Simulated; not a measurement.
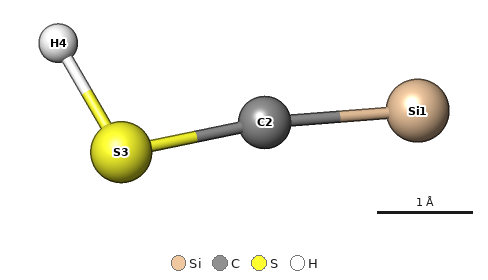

*The structure as given in the input (ball-and-stick view, seen at a tilt; atoms are numbered from 1 in the order of the input).*

**Single-point calculation of CHSSi**

System: CHSSi, multiplicity 2.
Method: UHF-CCSD(T), frozen core/def2-TZVPP.

The geometry comes from this level: PBE0-D4/def2-TZVP.

### What the program printed
```
Functional definition: HF
  name "HF"
  cite "Fock, Z. Phys. 61, 126 (1930) doi:10.1007/BF01340294"
  parent pbe
  exchange = exact_x
  correlation = 0
these checks for a lower state are left out or cut short: cluster_reference
764 factors; integrals over basis functions are off by at most 9.0e-4 eV
mean field evaluation 1: about -19721.4477 eV, gradient 1.8e1 eV
mean field evaluation 2: about -19721.4550 eV, gradient 1.8e1 eV
mean field evaluation 4: about -19723.6586 eV, gradient 2.9e0 eV
mean field evaluation 8: about -19723.7953 eV, gradient 3.5e-1 eV
mean field evaluation 16: about -19721.7516 eV, gradient 1.1e1 eV
mean field evaluation 32: about -19723.4884 eV, gradient 1.3e0 eV
mean field evaluation 64: about -19723.8020 eV, gradient 1.6e-1 eV
mean field -19723.80245861 eV, -724.8363710804 hartree, gradient 1.6e-6 eV, S^2 0.764079; 11 other end points of the search recorded, 0 dependent functions left out
11 core orbitals not correlated: weight in the atoms' cores, before any rotation towards them, 1.000 or more for the frozen orbitals, at most 0.000 for the correlated occupied ones
reference -19723.80245861 eV, -724.8363710804 hartree; 8, 7 occupied and 110, 111 virtual orbitals, 764 factors
second order -11.08916529 eV of doubles, -0.00000000 eV of singles
cycle   1  -11.46411991 eV  change   -3.7e-1 eV  update   1.1e-1
cycle   2  -11.86595866 eV  change   -4.0e-1 eV  update   3.6e-2
cycle   3  -11.97274195 eV  change   -1.1e-1 eV  update   2.4e-2
cycle   4  -11.96882091 eV  change    3.9e-3 eV  update   9.7e-3
cycle   5  -11.96973157 eV  change   -9.1e-4 eV  update   5.9e-3
cycle   6  -11.97051086 eV  change   -7.8e-4 eV  update   2.3e-3
cycle   7  -11.97056139 eV  change   -5.1e-5 eV  update   8.5e-4
cycle   8  -11.97102179 eV  change   -4.6e-4 eV  update   3.8e-4
cycle   9  -11.97103170 eV  change   -9.9e-6 eV  update   1.5e-4
cycle  10  -11.97095602 eV  change    7.6e-5 eV  update   5.5e-5
cycle  11  -11.97098856 eV  change   -3.3e-5 eV  update   2.9e-5
cycle  12  -11.97099279 eV  change   -4.2e-6 eV  update   1.3e-5
```

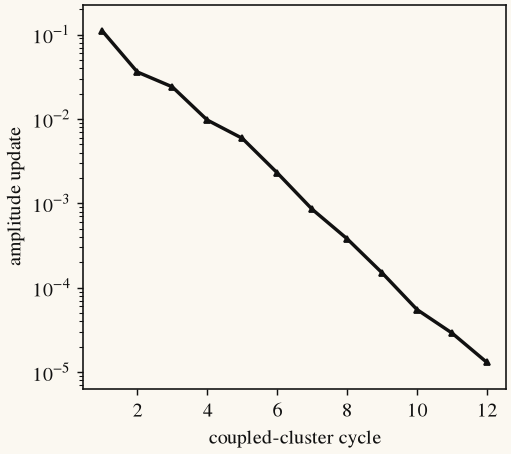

*Convergence of the coupled-cluster equations: amplitude update against the coupled-cluster cycle.*

The residual falls at every step.

```
perturbative correction -0.71263163 eV, -0.0261887293 hartree
Total energy: -19736.48608303 eV, -725.3024856806 hartree
Checks for a lower state left out: cluster_reference
```

This output came from the following input.

### The input
```yaml
crystal:
  periodic: [false, false, false]
  atoms:
    - {symbol: Si, position_ang: [-1.831730, 0.221828, 1.194068]}
    - {symbol: C, position_ang: [-0.492888, 0.162108, 0.173332]}
    - {symbol: S, position_ang: [0.702079, 0.243529, -0.932368]}
    - {symbol: H, position_ang: [1.622539, -0.627467, -0.435031]}
basis:
  gaussian: {orbitals: def2-TZVPP}
magnetization: {spin_polarized: true, initial_magnetization: 1}
correlation: {method: ccsd_t}
scf: {omitted_lower_state_checks: [cluster_reference]}
```

Launched with:
```bash
dft run in.yaml --threads 2 --pin off --events-out ev --progress --plain --max-ram 4352MiB
```

### Key numbers

```csv
quantity,value
outcome,converged
total energy,−19736.4861 eV
mean-field energy,−19723.8025 eV
CCSD correlation,−11.9710 eV
(T) correction,−0.7126 eV
T1 diagnostic,0.026
⟨S²⟩,0.764
SCF solution under orbital rotations,stable
hardware,"2 threads of Intel Xeon @ 2.50GHz, 11 GiB of memory available, shared host"
wall time,26 s (CPU time 49 s)
peak memory,0.86 GiB
```
